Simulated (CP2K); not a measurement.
# CHCl2F (dichlorofluoromethane): HF/3-21G

Aim: the energy change on altering one bond length of CHCl2F (dichlorofluoromethane) at HF/3-21G, from 2 runs. 

The results are computed with CP2K 2026.2.

6 further runs of the same task are left out: 3 that didn't finish, 3 set aside as unsound or not needed.

**What was measured.**

NIST CCCBDB quotes, for the gas: dipole moment 1.29 D.

How close the calculation comes is told below.

## (1) The molecule

The species is CHCl2F (5 atoms), meant as a singlet with charge 0. As SMILES, `FC(Cl)Cl`. The shape is that of a PBE0-D4/def2-TZVP optimisation.

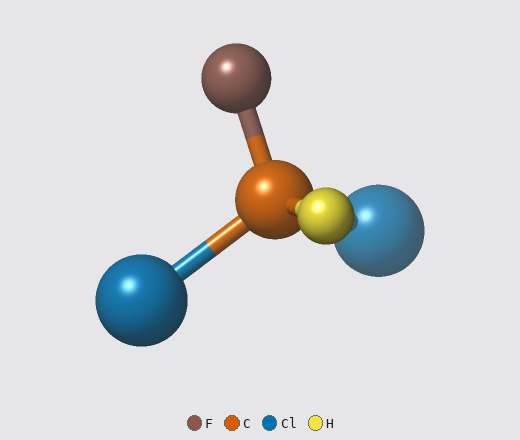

The structure, seen from a chosen angle (fluorine brown, carbon orange, chlorine blue, hydrogen yellow).

## (2) A single-point energy at HF/3-21G

Input file gas.inp:

```
&GLOBAL
  PROJECT_NAME gas
  RUN_TYPE ENERGY
  PRINT_LEVEL MEDIUM
&END

&FORCE_EVAL
  METHOD QUICKSTEP
  &DFT
    BASIS_SET_FILE_NAME ./3_21g.basis
    POTENTIAL_FILE_NAME POTENTIAL
    &QS
      METHOD GAPW
      EPS_DEFAULT 1.0E-10
    &END
    &MGRID
      CUTOFF 280
      REL_CUTOFF 50
      NGRIDS 4
    &END
    &POISSON
      PERIODIC NONE
      POISSON_SOLVER MULTIPOLE
    &END
    &SCF
      SCF_GUESS ATOMIC
      EPS_SCF 1.0E-07
      MAX_SCF 80
      ADDED_MOS 10
      &DIAGONALIZATION
        ALGORITHM STANDARD
      &END
      &MIXING
        METHOD DIRECT_P_MIXING
        ALPHA 0.4
      &END
    &END
    &XC
      &XC_FUNCTIONAL NONE
      &END
      &HF
        FRACTION 1
        &SCREENING
          EPS_SCHWARZ 1.0E-10
        &END
        &MEMORY
          MAX_MEMORY 1050
        &END
      &END
    &END
    &PRINT
      &MOMENTS
        PERIODIC F
        REFERENCE COM
        MAX_MOMENT 1
      &END
      &MO ON
        ENERGIES T
        OCCUPATION_NUMBERS T
        NDIGITS 6
        &EACH
          QS_SCF 0
        &END
        ADD_LAST NUMERIC
      &END
      &LOWDIN ON
      &END
      &HIRSHFELD OFF
      &END
    &END
  &END
  &SUBSYS
    &CELL
      ABC 9.6 9 9.4
      PERIODIC NONE
    &END
    &COORD
      F     -0.590600     0.132500     1.230400
      C      0.006400     0.099400     0.030700
      Cl     1.459900    -0.886800     0.126900
      Cl    -1.120400    -0.525200    -1.167100
      H      0.294600     1.106400    -0.262500
    &END
    &TOPOLOGY
      &CENTER_COORDINATES
      &END
    &END
    &KIND F
      BASIS_SET 3-21G
      POTENTIAL ALL
      LEBEDEV_GRID 194
      RADIAL_GRID 100
    &END
    &KIND C
      BASIS_SET 3-21G
      POTENTIAL ALL
      LEBEDEV_GRID 194
      RADIAL_GRID 100
    &END
    &KIND Cl
      BASIS_SET 3-21G
      POTENTIAL ALL
      LEBEDEV_GRID 194
      RADIAL_GRID 100
    &END
    &KIND H
      BASIS_SET 3-21G
      POTENTIAL ALL
      LEBEDEV_GRID 194
      RADIAL_GRID 100
    &END
  &END
&END
```

Run with:

```bash
$ OMP_NUM_THREADS=1 cp2k.psmp -i gas.inp > gas.out 2>&1
```

Standard output:

```text
CP2K| version string:                                       CP2K version 2026.2
[...]
 GLOBAL| Method name                                                        CP2K
[...]
 GLOBAL| Run type                                                         ENERGY
[...]
 DFT| Spin restricted Kohn-Sham (RKS) calculation                            RKS
 DFT| Multiplicity                                                             1
[...]
 DFT| Charge                                                                   0
[...]
 QS| Method:                                                                GAPW
[...]
 QS| Density cutoff [a.u.]:                                                140.0
[...]
 QS| Relative density cutoff [a.u.]:                                        25.0
[...]
                             - Atoms:                                          5
[...]
                             - Spherical basis functions:                     46
[...]
 Number of electrons:                                                         50
[...]
     1 P_Mix/Diag. 0.40E+00    1.0     0.49332791     -1052.4665778527 -1.05E+03
[...]
    17 DIIS/Diag.  0.51E-07    0.3     0.00000002     -1051.6862362515 -2.27E-13
  *** SCF run converged in    17 steps ***
[...]
  Overlap energy of the core charge distribution:               0.00000098817666
  Self energy of the core charge distribution:               -532.77146305613724
  Core Hamiltonian energy:                                   -537.77646759969593
  Hartree energy:                                             144.36049025230554
  Exchange-correlation energy:                                  0.00000000000000
  Hartree-Fock Exchange energy:                               -70.65323351420091
[...]
                     Mulliken Population Analysis
 #  Atom  Element  Kind  Atomic population                           Net charge
       1     F        1          9.348033                             -0.348033
       2     C        2          6.222484                             -0.222484
       3     Cl       3         16.876483                              0.123517
       4     Cl       3         16.876755                              0.123245
       5     H        4          0.676246                              0.323754
 # Total charge                             50.000000                  0.000000
[...]
  Dipole moment [Debye]
    X=  0.5853359E+00 Y=  0.1632423E+01 Z= -0.7053107E+00  Total=      1.8721344
 ENERGY| Total FORCE_EVAL ( QS ) energy [hartree]          -1051.686236251464607
[...]
```

It took 6.9 s on 1 thread of Intel Xeon Platinum 8488C (Sapphire Rapids), shared host; peak memory 0.5 GiB.

## (3) The distorted shape

Input file molecule.xyz:

```xyz
5

F     -0.889116     0.149051     1.830283
C      0.006400     0.099400     0.030700
Cl     1.459900    -0.886800     0.126900
Cl    -1.120400    -0.525200    -1.167100
H      0.294600     1.106400    -0.262500
```

Input file mol.inp:

```
&GLOBAL
  PROJECT mol
  RUN_TYPE ENERGY
  PRINT_LEVEL MEDIUM
&END GLOBAL

&FORCE_EVAL
  METHOD QS
  &DFT
    BASIS_SET_FILE_NAME ./3_21g.basis
    POTENTIAL_FILE_NAME POTENTIAL
    CHARGE 0
    MULTIPLICITY 1
    &QS
      METHOD GAPW
      EPS_DEFAULT 1.0E-10
    &END QS
    &MGRID
      CUTOFF 280
      REL_CUTOFF 50
      NGRIDS 4
    &END MGRID
    &POISSON
      PERIODIC NONE
      POISSON_SOLVER MULTIPOLE
    &END POISSON
    &SCF
      SCF_GUESS ATOMIC
      EPS_SCF 1.0E-07
      MAX_SCF 80
      ADDED_MOS 5
      &DIAGONALIZATION
        ALGORITHM STANDARD
      &END DIAGONALIZATION
      &MIXING
        METHOD DIRECT_P_MIXING
        ALPHA 0.4
      &END MIXING
    &END SCF
    &XC
      &XC_FUNCTIONAL NONE
      &END XC_FUNCTIONAL
      &HF
        FRACTION 1
        &SCREENING
          EPS_SCHWARZ 1.0E-10
          SCREEN_ON_INITIAL_P F
        &END SCREENING
        &INTERACTION_POTENTIAL
          POTENTIAL_TYPE COULOMB
        &END INTERACTION_POTENTIAL
        &MEMORY
          MAX_MEMORY 1050
        &END MEMORY
      &END HF
    &END XC
    &PRINT
      &MOMENTS
        PERIODIC F
        REFERENCE COM
        MAX_MOMENT 1
      &END MOMENTS
      &MO ON
        ENERGIES T
        OCCUPATION_NUMBERS T
        NDIGITS 6
        &EACH
          QS_SCF 0
        &END EACH
        ADD_LAST NUMERIC
      &END MO
      &LOWDIN ON
      &END LOWDIN
      &HIRSHFELD OFF
      &END HIRSHFELD
    &END PRINT
  &END DFT
  &SUBSYS
    &CELL
      ABC [angstrom] 9.6 9 10
      PERIODIC NONE
    &END CELL
    &TOPOLOGY
      COORD_FILE_NAME molecule.xyz
      COORD_FILE_FORMAT XYZ
      &CENTER_COORDINATES
      &END CENTER_COORDINATES
    &END TOPOLOGY
    &KIND F
      BASIS_SET 3-21G
      POTENTIAL ALL
      LEBEDEV_GRID 194
      RADIAL_GRID 100
    &END KIND
    &KIND C
      BASIS_SET 3-21G
      POTENTIAL ALL
      LEBEDEV_GRID 194
      RADIAL_GRID 100
    &END KIND
    &KIND Cl
      BASIS_SET 3-21G
      POTENTIAL ALL
      LEBEDEV_GRID 194
      RADIAL_GRID 100
    &END KIND
    &KIND H
      BASIS_SET 3-21G
      POTENTIAL ALL
      LEBEDEV_GRID 194
      RADIAL_GRID 100
    &END KIND
  &END SUBSYS
&END FORCE_EVAL
```

Run with:

```bash
$ OMP_NUM_THREADS=1 cp2k.psmp mol.inp > mol.out
```

Standard output:

```text
CP2K| version string:                                       CP2K version 2026.2
[...]
 GLOBAL| Method name                                                        CP2K
[...]
 GLOBAL| Run type                                                         ENERGY
[...]
 DFT| Spin restricted Kohn-Sham (RKS) calculation                            RKS
 DFT| Multiplicity                                                             1
[...]
 DFT| Charge                                                                   0
[...]
 QS| Method:                                                                GAPW
[...]
 QS| Density cutoff [a.u.]:                                                140.0
[...]
 QS| Relative density cutoff [a.u.]:                                        25.0
[...]
                             - Atoms:                                          5
[...]
                             - Spherical basis functions:                     46
[...]
 Number of electrons:                                                         50
[...]
     1 P_Mix/Diag. 0.40E+00    0.9     0.42611429     -1051.7783996756 -1.05E+03
[...]
    20 DIIS/Diag.  0.15E-06    0.3     0.00000009     -1051.5616752537 -1.36E-12
  *** SCF run converged in    20 steps ***
[...]
  Overlap energy of the core charge distribution:               0.00000097205149
  Self energy of the core charge distribution:               -532.77146305613724
  Core Hamiltonian energy:                                   -538.34962187133431
  Hartree energy:                                             144.93849680272515
  Exchange-correlation energy:                                  0.00000000000000
  Hartree-Fock Exchange energy:                               -70.43468133028615
[...]
                     Mulliken Population Analysis
 #  Atom  Element  Kind  Atomic population                           Net charge
       1     F        1          9.262498                             -0.262498
       2     C        2          6.454557                             -0.454557
       3     Cl       3         16.818769                              0.181231
       4     Cl       3         16.819391                              0.180609
       5     H        4          0.644785                              0.355215
 # Total charge                             50.000000                 -0.000000
[...]
  Dipole moment [Debye]
    X=  0.1453149E+01 Y=  0.1189684E+01 Z= -0.2552016E+01  Total=      3.1685606
 ENERGY| Total FORCE_EVAL ( QS ) energy [hartree]          -1051.561675253654585
[...]
```

Wall time 7.8 s (1 thread of Intel Xeon Platinum 8488C (Sapphire Rapids), shared host); peak memory 0.54 GiB.

## (4) Summary of results

At HF/3-21G:

```
                                                         quantity           value
                                        first shape: total energy  -1051.68624 Eh
                                       first shape: dipole moment          1.87 D
                                         first shape: HOMO energy       -12.76 eV
                                         first shape: LUMO energy         3.78 eV
                                       first shape: HOMO–LUMO gap        16.54 eV
                                    distorted shape: total energy  -1051.56168 Eh
                                   distorted shape: dipole moment          3.17 D
                                     distorted shape: HOMO energy       -12.49 eV
                                     distorted shape: LUMO energy         0.86 eV
                                   distorted shape: HOMO–LUMO gap        13.35 eV
energy change with the F1–C2 bond stretched from 1.340 to 2.011 Å        3.389 eV
```

With the F1–C2 bond stretched from 1.340 to 2.011 Å the energy rises by 3.39 eV (327 kJ/mol). The first shape isn't relaxed at this level, so the change isn't measured from a minimum. Experiment gives 1.29 D for the dipole moment (NIST CCCBDB), so the computed value is 0.58 D (45 %) too high.
